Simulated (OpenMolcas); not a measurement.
**Ag²⁺ among point charges: CASSCF levels and susceptibility**

How does a field of 5 point charges split the states of Ag²⁺, and what χT follows?

The numbers are computed with OpenMolcas 26.06 (state-averaged CASSCF, spin-orbit coupling by RASSI with atomic mean-field integrals), except any that are marked as measured or tabulated.

1 further run of the same task is left out (it didn't finish).

**1. What is computed**

| Item | Value |
| --- | --- |
| Species | Ag²⁺ (silver, Z = 47, 45 electrons) |
| Basis | ANO-RCC-VDZP [6s5p3d1f], 43 functions |
| Scalar Hamiltonian | DKH2, point nucleus |
| Inactive shells | 1s 2s 2p 3s 3p 3d 4s 4p |
| Active space | 9 electrons in 5 orbitals (4d) |
| Some configurations of this space | 4d9 |
| Orbitals | optimised for each spin and parity, averaged over all roots |

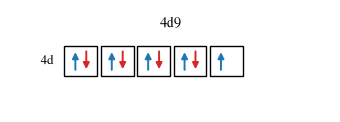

The shells outside the core, filled by Hund's rule for the drawing.

The ion sits among 5 point charges of -2 e arranged as a trigonal bipyramid (D3h), 1.9 Å from the ion, with the axial distance 1.653 Å. The active orbitals were held to one l.

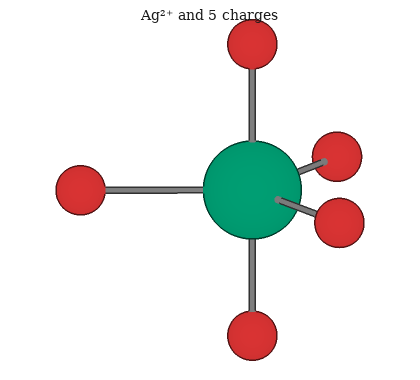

The ion and the point charges (red).

The work runs as a chain of OpenMolcas steps in one folder; each step below is one input file. Labels, J, g values, rates, χT and fits are worked out afterwards by a script from the matrices that RASSI stores.

**2. Basis and integrals**

a.inp reads:

```
&GATEWAY
Coord
1

Ag 0.0 0.0 0.0
Basis=ANO-RCC-VDZP
Group=NoSym
NoMove
AngMom=0.0 0.0 0.0
AMFI
XField
5 Angstrom 0
1.900000 0.000000 0.000000 -2.000000
-0.950000 1.645448 0.000000 -2.000000
-0.950000 -1.645448 0.000000 -2.000000
0.000000 0.000000 1.653000 -2.000000
0.000000 0.000000 -1.653000 -2.000000
&SEWARD
```

Run with:

```sh
OMP_NUM_THREADS=1 MOLCAS_MEM=1689 MOLCAS_PROJECT=a pymolcas a.inp > a.log
```

What it wrote:

```text
Basis set label: AG.ANO-RCC...6S5P3D1F.

      Electronic valence basis set:
      ------------------
      Associated Effective Charge  47.000000 au
      Associated Actual Charge     47.000000 au
      Nuclear Model: Point charge

      Shell  nPrim  nBasis  Cartesian Spherical Contaminant
         s      21       6        X
         p      18       5        X
         d      13       3                 X
         f       6       1                 X
                  Relativistic Douglas-Kroll-Hess integrals:
                    - DKH order of Hamiltonian: 2
                    - DKH order of Properties : 0
                  Atomic mean-field integrals
```

**3. CASSCF: doublets, 5 roots**

a.inp reads:

```
&RASSCF
FileOrb=start.orb
Symmetry=1
Spin=2
nActEl=9 0 0
Inactive=18
Ras2=5
CIRoot=5 5 1
SDav=5
CIMx=300
Iter=120 100
PrWF=0.3
OrbListing=Nothing
MaxOrb=0
SupSym
1
15 10 11 12 13 14 19 20 21 22 23 32 33 34 35 36
>>> COPY $Project.JobIph JOB001
```

start.orb holds the contracted functions of the basis, ordered by shell, or the orbitals of the step before.

What it wrote, cut to the lines that bear on the results:

```text
[...]
      Number of active orbitals                  5
[...]
      Spin quantum number                      0.5
[...]
      Active orbitals                            5
[...]
      Number of CSFs                             5
      Number of root(s) required                 5
[...]
      Convergence after  9 iterations
[...]
      Natural orbitals and occupation numbers for root  1
      sym 1:   2.000000   2.000000   1.000000   2.000000   2.000000
      Natural orbitals and occupation numbers for root  2
      sym 1:   2.000000   1.000000   2.000000   2.000000   2.000000
      Natural orbitals and occupation numbers for root  3
      sym 1:   2.000000   2.000000   2.000000   1.000000   2.000000
::    RASSCF root number  1 Total energy:  -5316.92223917
::    RASSCF root number  2 Total energy:  -5316.84381297
::    RASSCF root number  3 Total energy:  -5316.84381297
::    RASSCF root number  4 Total energy:  -5316.81946115
::    RASSCF root number  5 Total energy:  -5316.81946114
```

**4. State interaction with spin-orbit coupling**

a.inp reads:

```
&RASSI
NrOfJobIphs=1 5
1 2 3 4 5
IphNames
JOB001
EJob
SpinOrbit
DIPRint=1.0
SOCoupling=1000.0
Subsets=2
Property=9
'ANGMOM' 1 'ANGMOM' 2 'ANGMOM' 3 'MLTPL  1' 1 'MLTPL  1' 2 'MLTPL  1' 3
'AMFI' 1 'AMFI' 2 'AMFI' 3
SOProperty=3
'ANGMOM' 1 'ANGMOM' 2 'ANGMOM' 3
```

What it wrote, cut to the lines that bear on the results:

```text
SPIN-FREE ENERGIES:
  (Shifted by EMIN (a.u.) =      -5316.9222391652)
 SF State       Relative EMIN(au)   Rel lowest level(eV)    D:o, cm**(-1)      L_eff
     1             0.0000000000        0.0000000000              0.0000         2.0
     2             0.0784261979        2.1340855624          17212.5609         2.0
     3             0.0784261999        2.1340856179          17212.5613         2.0
     4             0.1027780111        2.7967321587          22557.1661         2.0
     5             0.1027780238        2.7967325022          22557.1689         2.0
     Dipole printing threshold changed to   1.00000000E+00
[...]
Eigenvalues of complex Hamiltonian:
   -----------------------------------
  (Shifted by EMIN (a.u.) =      -5316.9222391652)
 SO State       Relative EMIN(au)   Rel lowest level(eV)    D:o, cm**(-1)     J-value
     1            -0.0013237870        0.0000000000              0.0000         2.2
     2            -0.0013237870        0.0000000000              0.0000         2.2
     3             0.0727625084        2.0159907995          16260.0624         2.0
     4             0.0727625084        2.0159907995          16260.0624         2.0
     5             0.0837267503        2.3143430198          18666.4353         1.8
     6             0.0837267503        2.3143430198          18666.4353         1.8
     7             0.0946980488        2.6128872616          21074.3570         1.2
     8             0.0946980488        2.6128872616          21074.3570         1.2
     9             0.1125449121        3.0985251517          24991.2908         0.9
    10             0.1125449121        3.0985251517          24991.2908         0.9
Weights of the five most important spin-orbit-free states for each spin-orbit state.
[...]
```

These steps took 1.6 s in all on 1 thread of Arm Neoverse V2, shared host.

States without spin-orbit coupling:

| state | degeneracy | E (cm-1) | free-ion L (%) |
| --- | --- | --- | --- |
| 2A1 | 1 | 0 | D (100) |
| 2E | 2 | 17213 | D (100) |
| 2E | 2 | 22557 | D (100) |

With spin-orbit coupling:

| E (cm-1) | Degeneracy | Label | 2S+1 | g |
| --- | --- | --- | --- | --- |
| 0.0 | 2 | E1/2 | 2 | 1.97 2.58 2.58 |
| 16260 | 2 | E3/2 | 2 | 0.00 0.00 3.92 |
| 18666 | 2 | E1/2 | 2 | 0.03 0.57 0.57 |
| 21074 | 2 | E1/2 | 2 | 0.00 0.00 6.00 |
| 24991 | 2 | E3/2 | 2 | 0.00 0.00 2.08 |

Labels of spin-orbit levels are those of the rotation subgroup (D3 for D3h). Principal g values are given for doublets only; a zero marks a field direction without first-order Zeeman splitting.

Powder χT (cm³ K/mol): 0.54 at 2 K, 0.54 at 5 K, 0.54 at 10 K, 0.54 at 20 K, 0.54 at 50 K, 0.54 at 100 K, 0.55 at 150 K, 0.55 at 200 K, 0.55 at 250 K, 0.55 at 300 K.

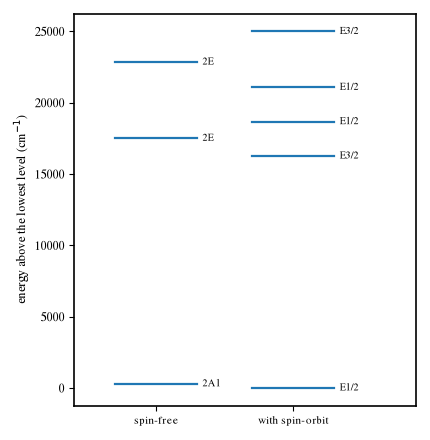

The states in the field without (left) and with (right) spin-orbit coupling.

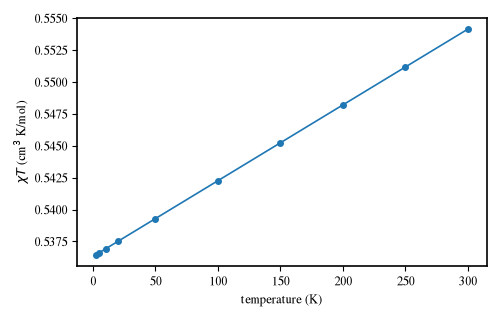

χT against temperature.

Orbitals of the lowest block (energies include the constant potential of the surroundings):

| shell | space | energy (hartree) | mean occupation | ⟨r²⟩ (bohr²) |
| --- | --- | --- | --- | --- |
| 1s | inactive | -939.9128 | 2.000 | 0.00127 |
| 2s | inactive | -139.8021 | 2.000 | 0.0213 |
| 2p | inactive | -125.0275 | 6.000 | 0.0169 |
| 3s | inactive | -25.3033 | 2.000 | 0.154 |
| 3p | inactive | -20.3116 | 6.000 | 0.155 |
| 3d | inactive | -12.4178 | 10.000 | 0.142 |
| 4s | inactive | -2.2032 | 2.000 | 0.953 |
| 4p | inactive | -0.6650 | 6.000 | 1.14 |
| 4d | RAS2 |  | 9.000 | 2.16 |

**5. Summary of results**

| quantity | value |
| --- | --- |
| method | CASSCF |
| spin-free ground state | 2A1, 1-fold in its orbital part |
| first state of the same spin within the active space | 2E at 17200 cm⁻¹ |
| lowest level | 2-fold E1/2, g = 1.97, 2.58, 2.58 |
| next level | 16260.1 cm⁻¹ |
| χT at 300 K | 0.55 cm³ K/mol |
| effective moment at 300 K | 2.11 μB |

The spin-free ground state (2A1) comes to 100 % from free-ion D terms and keeps the highest spin of the shell. χT at 300 K is 0.55, against 0.38 cm³ K/mol for the spin alone, so orbital moment adds to it. The field of point charges can differ much from that of real complexes. This is an electrostatic model: the charges have no orbitals.
